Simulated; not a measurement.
## Single-point calculation of Ir

- system: Ir (1 atom in the cell)
- method: DFT LDA, scalar-relativistic, plane waves, PAW, no spin polarisation

The structure derives from an entry of the Crystallography Open Database. Figures and captions count atoms from 1; the log counts them from 0 in places.

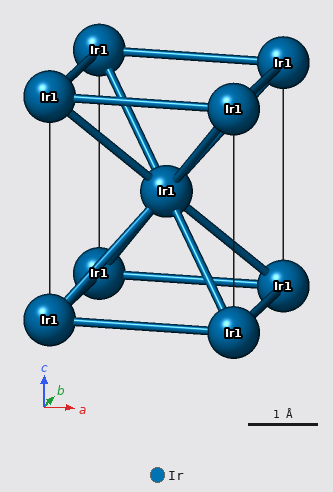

**Figure 1.** The structure as given in the input (ball-and-stick view of the cell 2 times as large as that of the calculation, set on its symmetry axes, seen slightly off an axis; atoms are numbered from 1 in the order of the input). Near neighbours in the crystal (not all of them lie inside the picture): Ir has 12 Ir at 2.59 to 2.79 Å.

Summary

| quantity | value |
| --- | --- |
| outcome | converged |
| space group (tolerance 0.01 Å) | I4/mmm (139) |
| electrons treated | 17 |
| free energy | −11663.0748 eV |
| Fermi energy | 27.965 eV |
| gap on the k-point mesh | none (metallic) |
| pressure | 30.75 GPa |
| largest force (length of the vector) | under 0.001 eV/Å |
| hardware | 1 thread of AMD EPYC (Zen 3), 32 GiB of memory available, shared host |
| wall time | 9.2 s |
| peak memory | 0.46 GiB |

Spin–orbit coupling is left out, which matters for Ir.

The input
```yaml
crystal:
  lattice:
    - [0.0, 1.9697674167, 1.6878936994]
    - [1.9697674167, 0.0, 1.6878936994]
    - [1.9697674167, 1.9697674167, 0.0]
  atoms:
    - { symbol: Ir, position: [0.0, 0.0, 0.0] }
basis:
  ecutwfc: 420
kpoints:
  mp_grid: { grid: [22, 22, 22] }
hamiltonian:
  xc: lda
scf:
  occupations: { method: gaussian, width: 0.15 }
output:
  forces: true
  stress: true
  eigenvalues: true
  write_density: true
  write_potential: true
  elf: true
  volumetric_format: npy
```

Launch command:
```bash
dft run input.yaml --threads 1 --pin off --max-ram 2048MiB --backend cpu --events-out ev --progress --plain --runs-dir out
```

Log
```
Engine: dft, x86_64-unknown-linux-gnu
Pseudopotentials: kind: paw
Pseudopotential: Ir, paw, valence charge 17, recommended cutoff 420 eV (normal), Ir.paw
Functional definition: SPW92
  exchange = slater_x
  correlation = pw_c
Crystal: 1 atoms, lattice volume = 13.098 Å³
Basis set: ecut = 420 eV, 257 PW (Γ)
Bands: 13, of which v1, the nominal top of the filled ones, is band 9 counted from 1 (8 counted from 0)
Symmetry: 16 space group operations
Space group: I4/mmm (ITA 139), of the structure as read, at distance tolerance 2.4e-5 Å
k-points: 834 of 10648
Non-local potential: Ir, projectors of the file, l = 0: 3, l = 1: 2, l = 2: 2, l = 3: 1
PAW form: soft (Blöchl's): semilocal exchange-correlation on the pseudo side does not see the compensation charge
PAW frozen core: Ir, regenerated for the run's functional, and the local potential with it (the file was generated under x = pbe(κ = 0.804, μ = 0.2195149727645171), c = pbe(β = 0.06672455060314922))
PAW one-centre angular grid: Ir, 590 points (default); XC on 64 Gauss nodes
Initial density: superposition of atomic densities (neutral atoms: chi_scale 0, normalization atom), corrected by the library's trained network
Initial wavefunctions: pseudopotential atomic-orbital guess
Functional: x = slater, c = lda
SCF iter   1: F=—  HF=-11663.074935 eV  |F-HF|=—  |Δ(HF+E_count)|=         —  Δρ=7.36e-3  dr2=1.59e-3  ethr=1.77e-3  ⟨swp⟩=5.0  Hψ=53204  notcnv=0
preconditioner: auto → none  [metal: Δε(μ)=0.008 eV  Ē_g=15.116 eV  σ=0.150 eV  W_gap=0.03  n_scr=0 (ndim 8)  ℏωp=30.8 eV  f_vac=0.000  D(μ)=0.99/eV (n_scr^D=12)]
SCF iter   2: F=—  HF=-11663.074705 eV  |F-HF|=—  |Δ(HF+E_count)|=   2.30e-4  Δρ=3.27e-3  dr2=2.41e-4  ethr=9.38e-6  ⟨swp⟩=2.2  Hψ=20327  notcnv=0
SCF iter   3: F=—  HF=-11663.074787 eV  |F-HF|=—  |Δ(HF+E_count)|=   8.22e-5  Δρ=5.29e-4  dr2=1.15e-5  ethr=1.42e-6  ⟨swp⟩=1.0  Hψ=10611  notcnv=0
SCF iter   4: F=—  HF=-11663.074786 eV  |F-HF|=—  |Δ(HF+E_count)|=   1.13e-6  Δρ=1.13e-4  dr2=8.07e-7  ethr=6.77e-8  ⟨swp⟩=2.1  Hψ=15108  notcnv=0
iter 5 did not close the SCF: its close was put off for the readings that it lacked (scf_convergence_deferred on its scf_iter line)
SCF iter   5: F=-11663.074786 eV  HF=-11663.074786 eV  |F-HF|=2.37e-9  |Δ(HF+E_count)|=   1.87e-7  Δρ=1.96e-5  dr2=1.14e-8  ethr=4.75e-9  ⟨swp⟩=2.4  Hψ=15921  notcnv=0
SCF iter   6: F=-11663.074786 eV  HF=-11663.074786 eV  |F-HF|=2.60e-10  |Δ(HF+E_count)|=   1.26e-9  Δρ=1.91e-6  dr2=3.64e-10  ethr=6.72e-11  ⟨swp⟩=4.9  Hψ=53939  notcnv=0
SCF 1 converged in 6 iterations: F = -11663.074786 eV  dr2 = 3.64e-10
  greatest PAW one-centre occupation: 1.000 electrons in one spin orbital (limit 2), on the Ir atom at site 0 (counted from 0), in its partial waves of l = 0
```

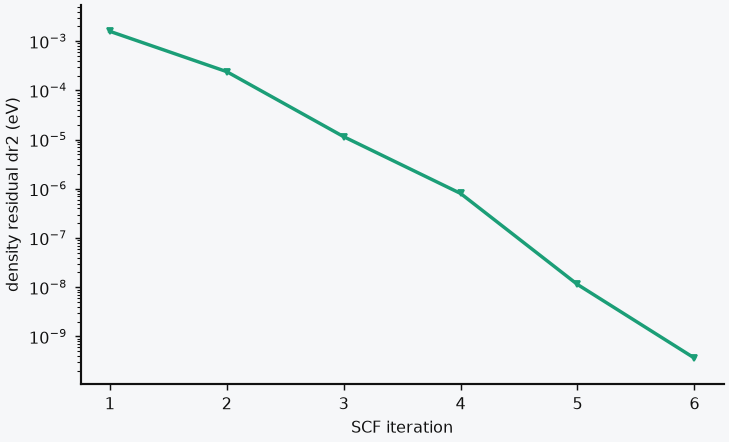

**Figure 2.** Convergence of the self-consistent field: density residual dr2 against the SCF iteration. The residual falls at every step.

```
SCF converged after 6 iterations
Free energy (F): -11663.074786 eV
Harris-Foulkes:  -11663.074786 eV  (|F-HF|=2.60e-10)
Internal energy: -11663.063610 eV  (E = F + TS)
E sigma→0 (E₀):  -11663.069198 eV
Entropy (-TS):   -0.011176 eV (-11.176 meV/atom)
Fermi energy:    27.964574 eV
--- Per-component energies (eV) ---
  E_band       = -50.103080
  E_kinetic    = 628.317050
  E_local      = -984.154490  (includes V_loc(G=0)·N_el)
  E_nonlocal   = 80.440135
  E_hartree    = 383.196846
  E_xc         = -268.157466
  E_vxc        = -302.142748  (∫ρ·V_xc dr)
  E_paw        = -8953.853722  (= ΣΔE_a)
  E_vpaw       = -238.956070  (= ΣTr[D̂ρ^β])
  E_aug_tail   = 0.000058  (compensation charges beyond the density's cutoff)
  E_ewald      = -2549.263623
  E_core_change = 0.411602  (= ΣΔE_core)
  E_smearing   = -0.011176  (= −TS)
  E_closure    = 0.000000  (closes the sum)
  Σ components = -11663.074786   (vs F -11663.074786, Δ=0.00e0)
--- Forces (eV/Å), atoms counted from 1 ---
  atom   1  Ir     0.00000000    -0.00000000    -0.00000000
  max |Σ_I F_I| component: 6.84e-31 eV/Å
--- Stress (GPa, compression-positive) ---
       12.050924       0.000000      -0.000000
        0.000000      12.050924      -0.000000
       -0.000000      -0.000000      68.161030
  P = ⅓ Tr σ = 30.7543 GPa (307.543 kbar)
--- Band table (eV; the first three rows and the last of 834) ---
  k-point 0: bands = ["-65.0736", "-21.4359", "-21.4359", "-21.3024", "16.0747", "23.2265", "23.2265", "25.1729", "25.2255", "27.7532", "41.9043", "45.6227", "45.6227"]
  k-point 1: bands = ["-65.0716", "-21.4497", "-21.4412", "-21.3120", "16.1772", "23.2231", "23.2669", "25.1530", "25.2209", "27.7067", "42.0818", "45.5977", "45.7857"]
  k-point 2: bands = ["-65.0658", "-21.4982", "-21.4566", "-21.3314", "16.4770", "23.2032", "23.3633", "25.1154", "25.2361", "27.5829", "42.5764", "45.4106", "46.2671"]
  k-point 833: bands = ["-64.9098", "-22.2689", "-22.0059", "-22.0059", "19.3487", "19.6339", "29.1085", "29.8138", "29.8138", "32.2986", "38.0794", "38.0794", "42.5414"]
```

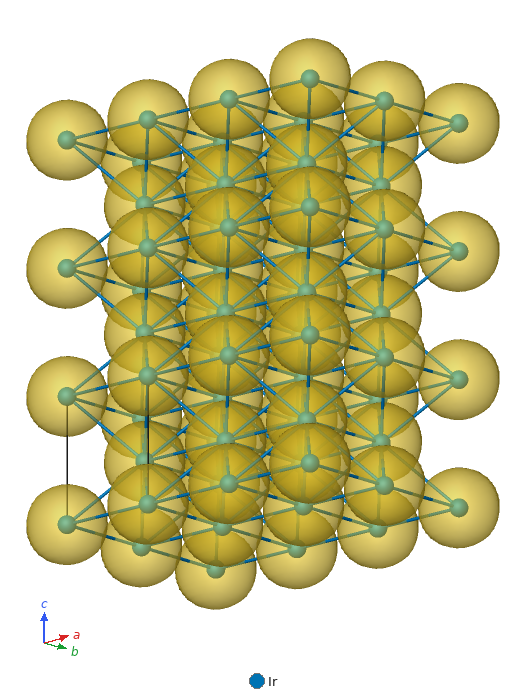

**Figure 3.** Isosurface of the valence charge density (pseudo) at 0.8 e/Å³ (yellow), seen at an oblique angle. Sticks mark near contacts. The outline is the cell set on symmetry axes. At this value the density breaks into separate islands; it holds about 75 % of the electrons treated as valence (semicore included). It is pinched off along the Ir–Ir (2.59 Å) and Ir–Ir (2.79 Å) contacts. On the grid the lowest density along these lines, outside the cores, is 0.55 e/Å³ (Ir–Ir, 2.59 Å) and 0.42 e/Å³ (Ir–Ir, 2.79 Å). In a PAW calculation such maps are meaningful between the atoms, not at the nuclei.

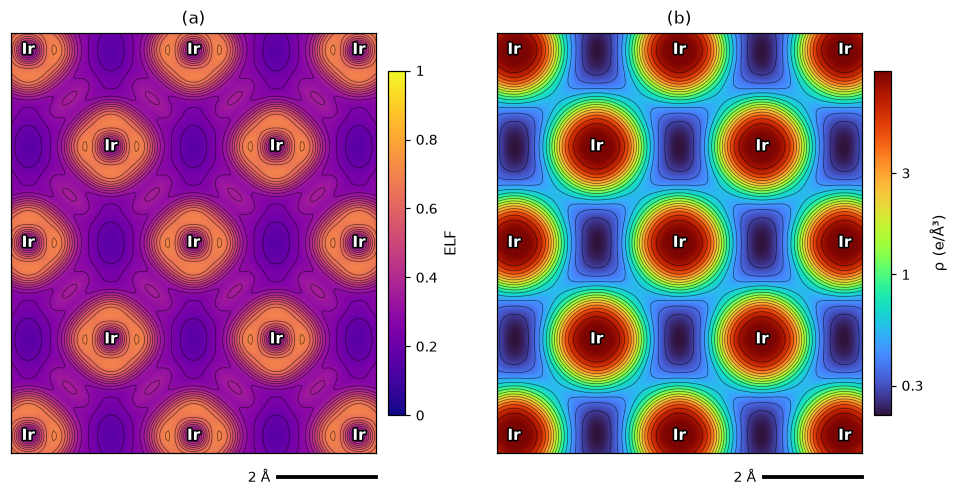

**Figure 4.** (a) electron localisation function; (b) valence electron density on the (11̄0) plane of the conventional cell. Atoms in the plane: Ir. Ir–Ir (2.59 Å): ρ at the midpoint is about 0.55 e/Å³; the ELF is about 0.35 at the midpoint, which marks metallic bonding. Away from the nuclei the density in this plane falls to 0.22 e/Å³ at its lowest. The strong features right at Ir lie inside the PAW spheres (semicore, d or f shells) and say nothing about bonding.
